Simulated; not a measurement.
## Run report: HBr, single-point calculation

HBr (8 atoms in the cell), computed with DFT, PBEsol, plane waves, PAW, no spin polarisation.

The structure derives from an entry of the Crystallography Open Database. Figures and captions count atoms from 1; the log counts them from 0 in places.

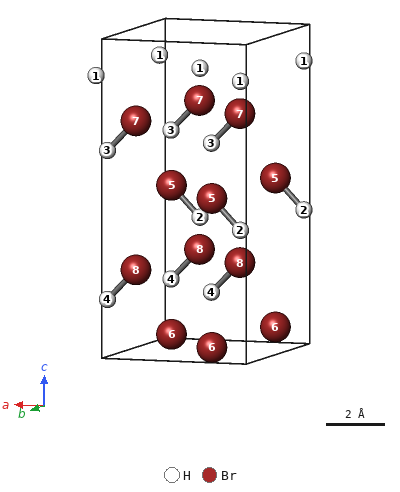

Figure 1. The structure (ball-and-stick view of the cell 2 times as large as that of the calculation, set on its symmetry axes, seen at an oblique angle; atoms are numbered from 1 in the order of the input).

Input file:
```yaml
crystal:
  lattice:
    - [-3.298019518, 2.6544405806, 0.0]
    - [-3.298019518, -2.6544405806, 0.0]
    - [0.0, 0.0, 11.1421391049]
  atoms:
    - { symbol: H, position: [0.0396443455, 0.9603556545, 0.8846320799] }
    - { symbol: H, position: [0.0396443455, 0.9603556545, 0.4182880948] }
    - { symbol: H, position: [0.9603556545, 0.0396443455, 0.6514600874] }
    - { symbol: H, position: [0.9603556545, 0.0396443455, 0.1851161023] }
    - { symbol: Br, position: [0.2369666563, 0.7630333437, 0.5143998753] }
    - { symbol: Br, position: [0.2369666563, 0.7630333437, 0.0480558902] }
    - { symbol: Br, position: [0.7630333437, 0.2369666563, 0.7475718679] }
    - { symbol: Br, position: [0.7630333437, 0.2369666563, 0.2812278828] }
kpoints:
  mp_grid: { grid: [6, 6, 3] }
hamiltonian:
  xc: pbesol
scf:
  occupations: { method: gaussian, width: 0.05 }
  algorithm: direct_min
output:
  forces: true
  eigenvalues: true
  stress: true
accuracy: high
```

Run as:
```bash
dft run input.yaml --threads 2 --pin off --max-ram 5120MiB --backend cpu --events-out ev --progress --plain --runs-dir out
```

What the program printed:
```
Engine: dft, x86_64-unknown-linux-gnu
Pseudopotentials: kind: paw
Pseudopotential: H, paw, valence charge 1, recommended cutoff 420 eV (normal), H.paw
Pseudopotential: Br, paw, valence charge 7, recommended cutoff 420 eV (normal), Br.paw
Functional definition: PBEsol
  exchange = pbesol_x
  correlation = pbesol_c
Crystal: 8 atoms, lattice volume = 195.085 Å³
Basis set: ecut = 420 eV, 3787 PW (Γ), exchange–correlation on 72×72×180 points (8 copies of the dense FFT grid, shifted against one another)
Bands: 24, of which v1, the nominal top of the filled ones, is band 16 counted from 1 (15 counted from 0)
Symmetry: 2 space group operations
Space group: Cm (ITA 8), of the structure as read, at distance tolerance 5.8e-5 Å
k-points: 34 of 108 (time reversal used)
Non-local potential: H, projectors of the file, l = 0: 2, l = 1: 1
Non-local potential: Br, projectors of the file, l = 0: 2, l = 1: 2, l = 2: 2
PAW form: soft (Blöchl's): semilocal exchange-correlation on the pseudo side does not see the compensation charge
PAW frozen core: Br, regenerated for the run's functional, and the local potential with it (the file was generated under x = pbe(κ = 0.804, μ = 0.2195149727645171), c = pbe(β = 0.06672455060314922))
PAW one-centre angular grid: H, 110 points (default); XC on 64 Gauss nodes
PAW one-centre angular grid: Br, 110 points (default); XC on 64 Gauss nodes
Initial density: superposition of atomic densities (neutral atoms: chi_scale 0, normalization atom), corrected by the library's trained network
Initial wavefunctions: pseudopotential atomic-orbital guess
Functional: x = pbesol(κ = 0.804, μ = 0.12345679012345678), c = pbesol(β = 0.046)
SCF iter   1: F=—  HF=-11009.165874 eV  |F-HF|=—  |Δ(HF+E_count)|=         —  Δρ=4.02e-3  dr2=7.46e-2  ethr=1.77e-3  ⟨swp⟩=13.0  Hψ=4502  notcnv=0
preconditioner: auto → Resta (q_TF=auto, 2.019 Å⁻¹)  ε∞=2.8  [insulator: Δε(μ)=2.274 eV  Ē_g=10.824 eV  σ=0.050 eV  W_gap=1.00  n_scr=32 (ndim 8)  ℏωp=14.6 eV  f_vac=0.052  D(μ)=0.00/eV (n_scr^D=0)  ε∞_Penn≈2.8]
SCF iter   2: F=—  HF=-11009.155530 eV  |F-HF|=—  |Δ(HF+E_count)|=   1.03e-2  Δρ=2.12e-3  dr2=1.75e-2  ethr=2.33e-4  ⟨swp⟩=6.2  Hψ=2450  notcnv=0  defer=27
SCF iter   3: F=—  HF=-11009.150781 eV  |F-HF|=—  |Δ(HF+E_count)|=   4.75e-3  Δρ=6.22e-4  dr2=2.07e-3  ethr=5.46e-5  ⟨swp⟩=4.5  Hψ=1855  notcnv=0  defer=32
SCF iter   4: F=—  HF=-11009.150370 eV  |F-HF|=—  |Δ(HF+E_count)|=   4.10e-4  Δρ=1.74e-4  dr2=2.75e-4  ethr=6.47e-6  ⟨swp⟩=2.2  Hψ=1446  notcnv=0  defer=1
iter 5 solved again at ethr=7.74e-8 eV; its pass at ethr=8.58e-7 eV (dr2=2.48e-5 eV) is discarded
SCF iter   5: F=—  HF=-11009.150311 eV  |F-HF|=—  |Δ(HF+E_count)|=   5.97e-5  Δρ=6.47e-5  dr2=2.48e-5  ethr=7.74e-8  ⟨swp⟩=2.0  Hψ=2734  notcnv=0
SCF iter   6: F=—  HF=-11009.150305 eV  |F-HF|=—  |Δ(HF+E_count)|=   5.46e-6  Δρ=1.90e-5  dr2=2.89e-6  ethr=7.74e-8  ⟨swp⟩=2.0  Hψ=1361  notcnv=0
SCF iter   7: F=—  HF=-11009.150305 eV  |F-HF|=—  |Δ(HF+E_count)|=   7.11e-7  Δρ=6.37e-6  dr2=2.12e-7  ethr=9.02e-9  ⟨swp⟩=2.0  Hψ=1360  notcnv=0
iter 8 met the thresholds in force, and the SCF goes on for the forces or the stress (scf.convergence.dr2_threshold)
SCF iter   8: F=-11009.150304 eV  HF=-11009.150304 eV  |F-HF|=2.05e-8  |Δ(HF+E_count)|=   4.11e-8  Δρ=1.67e-6  dr2=2.27e-8  ethr=6.61e-10  ⟨swp⟩=2.4  Hψ=1374  notcnv=0
SCF iter   9: F=—  HF=-11009.150304 eV  |F-HF|=—  |Δ(HF+E_count)|=   4.89e-9  Δρ=7.98e-7  dr2=3.05e-9  ethr=7.09e-11  ⟨swp⟩=2.0  Hψ=1360  notcnv=0
SCF iter  10: F=—  HF=-11009.150304 eV  |F-HF|=—  |Δ(HF+E_count)|=  6.29e-10  Δρ=1.75e-7  dr2=2.47e-10  ethr=9.54e-12  ⟨swp⟩=2.2  Hψ=1368  notcnv=0
SCF iter  11: F=—  HF=-11009.150304 eV  |F-HF|=—  |Δ(HF+E_count)|=  6.00e-11  Δρ=8.34e-8  dr2=3.56e-11  ethr=1.00e-12  ⟨swp⟩=2.0  Hψ=1361  notcnv=0
SCF iter  12: F=-11009.150304 eV  HF=-11009.150304 eV  |F-HF|=0.00e0  |Δ(HF+E_count)|=  7.28e-12  Δρ=1.90e-8  dr2=2.62e-12  ethr=1.00e-12  ⟨swp⟩=2.0  Hψ=1360  notcnv=0
SCF 1 converged in 12 iterations: F = -11009.150304 eV  dr2 = 2.62e-12
  Residual-converged pass: ⟨swp⟩=3.0  Hψ=1804  notcnv=0  max |occ|·‖R‖ = 1.7e-7 eV (tolerance 1.9e-7 eV)  dr2=2.74e-12  dr2_onsite=1.94e-14  max |Δocc| = 1.6e-250
  greatest PAW one-centre occupation: 0.918 electrons in one spin orbital (limit 2), on the Br atom at site 5 (counted from 0), in its partial waves of l = 0
```

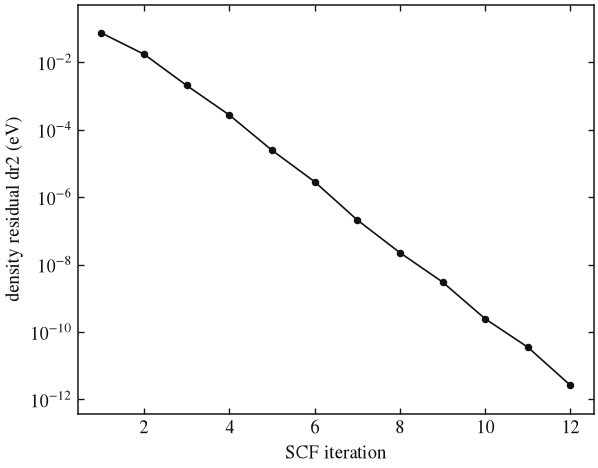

Figure 2. Convergence of the self-consistent field: density residual dr2 against the SCF iteration. The residual falls at every step.

```
SCF converged after 12 iterations
Stability not checked: this state was not tested for a lower state beside it, because a direct minimisation reached the state, and no test of it is asked (direct_minimisation; see scf.lower_state_search)
Free energy (F): -11009.150304 eV
Harris-Foulkes:  -11009.150304 eV  (|F-HF|=0.00e0)
Internal energy: -11009.150304 eV  (E = F + TS)
E sigma→0 (E₀):  -11009.150304 eV
Fermi energy:    0.906542 eV
--- Per-component energies (eV) ---
  E_band       = -183.374349
  E_kinetic    = 573.306772
  E_local      = -1169.948580  (includes V_loc(G=0)·N_el)
  E_nonlocal   = 287.551696
  E_hartree    = 313.133581
  E_xc         = -1074.021961
  E_vxc        = -451.578479  (∫ρ·V_xc dr)
  E_paw        = -8813.367670  (= ΣΔE_a)
  E_vpaw       = -48.969367  (= ΣTr[D̂ρ^β])
  E_aug_tail   = -0.003555  (compensation charges beyond the density's cutoff)
  E_ewald      = -1126.169668
  E_core_change = 0.369081  (= ΣΔE_core)
  E_smearing   = -0.000000  (= −TS)
  E_closure    = -0.000000  (closes the sum)
  Σ components = -11009.150304   (vs F -11009.150304, Δ=0.00e0)
--- Forces (eV/Å), atoms counted from 1 ---
  atom   1  H      0.00000000     0.40095841     1.57728867
  atom   2  H      0.00000000    -0.24283509    -0.27586403
  atom   3  H      0.00000000     0.20511558    -0.24617862
  atom   4  H      0.00000000     0.15959899    -0.33743994
  atom   5  Br     0.00000000     0.04013695     0.25615894
  atom   6  Br     0.00000000    -1.20368513    -2.15467882
  atom   7  Br     0.00000000     0.63116695     0.92165724
  atom   8  Br     0.00000000     0.00954316     0.25905653
  max |Σ_I F_I| component: 1.88e-7 eV/Å
--- Stress (GPa, compression-positive) ---
        0.013756       0.000000       0.000000
        0.000000      -1.916445      -2.709596
        0.000000      -2.709596      -4.655192
  P = ⅓ Tr σ = -2.1860 GPa (-21.860 kbar)
--- Band table (eV; the first three rows and the last of 34) ---
  k-point 0: bands = ["-15.5881", "-14.9703", "-14.4136", "-13.2517", "-6.0478", "-5.3824", "-4.8252", "-3.9867", "-2.1259", "-1.9439", "-1.8837", "-1.4631", "-1.3332", "-0.9641", "-0.7282", "-0.2807", "2.0926", "4.1914", "5.0782", "5.5137", "6.1382", "6.4713", "6.7765", "7.0017"]
  k-point 1: bands = ["-15.5873", "-14.9737", "-14.4098", "-13.2531", "-6.0309", "-5.4106", "-4.8344", "-3.9626", "-2.0462", "-1.9438", "-1.8549", "-1.4766", "-1.4633", "-0.9641", "-0.7451", "-0.2806", "2.2298", "4.2993", "4.8352", "5.3067", "6.0321", "6.6550", "7.0351", "7.0454"]
  k-point 2: bands = ["-15.5590", "-14.9527", "-14.4052", "-13.2446", "-6.0424", "-5.4424", "-4.8820", "-4.0251", "-2.1475", "-2.0184", "-1.8756", "-1.5816", "-1.4537", "-1.0816", "-0.8396", "-0.3875", "2.2821", "4.4112", "4.9752", "5.5302", "6.1704", "6.8184", "7.1941", "7.3779"]
  k-point 33: bands = ["-15.4283", "-14.8435", "-14.3111", "-13.1488", "-5.9804", "-5.5190", "-4.9977", "-4.0665", "-3.1363", "-2.4750", "-2.2309", "-1.9558", "-1.8221", "-1.6952", "-1.1063", "-1.0441", "2.1993", "4.3361", "4.7981", "5.2870", "6.1245", "6.9147", "7.0518", "7.6976"]
```

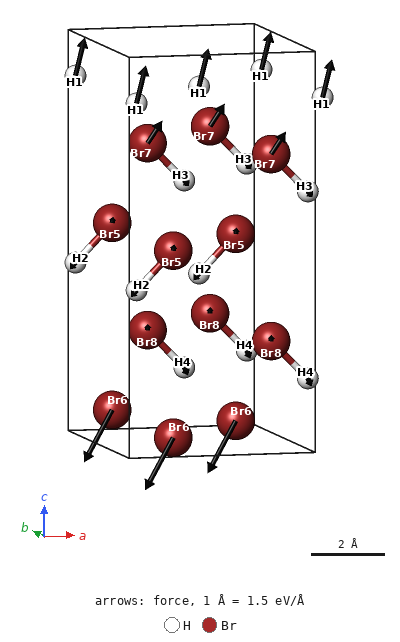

Figure 3. Forces on the atoms as black arrows (ball-and-stick view of the cell 2 times as large as that of the calculation, set on its symmetry axes, seen slightly off an axis; atoms are numbered from 1 in the order of the input). The largest act on Br6 (2.47 eV/Å); H1 (1.63 eV/Å); Br7 (1.12 eV/Å). The geometry is not a stationary point of this energy.

Results in brief:

- outcome: converged
- space group (tolerance 0.01 Å): Cm (8)
- electrons treated: 32
- free energy: −11009.1503 eV
- Fermi energy: 0.907 eV
- gap on the k-point mesh: 2.37 eV
- pressure: −2.19 GPa
- largest force (length of the vector): 2.468 eV/Å
- hardware: 2 threads of AMD EPYC (Zen 5), 64 GiB of memory available, shared host
- wall time: 7.6 s (CPU time 15 s)
- peak memory: 0.61 GiB

Remarks:

Settings chosen away from the usual ones: accuracy set to high; scf.algorithm set to direct_min; basis.ecutwfc removed.
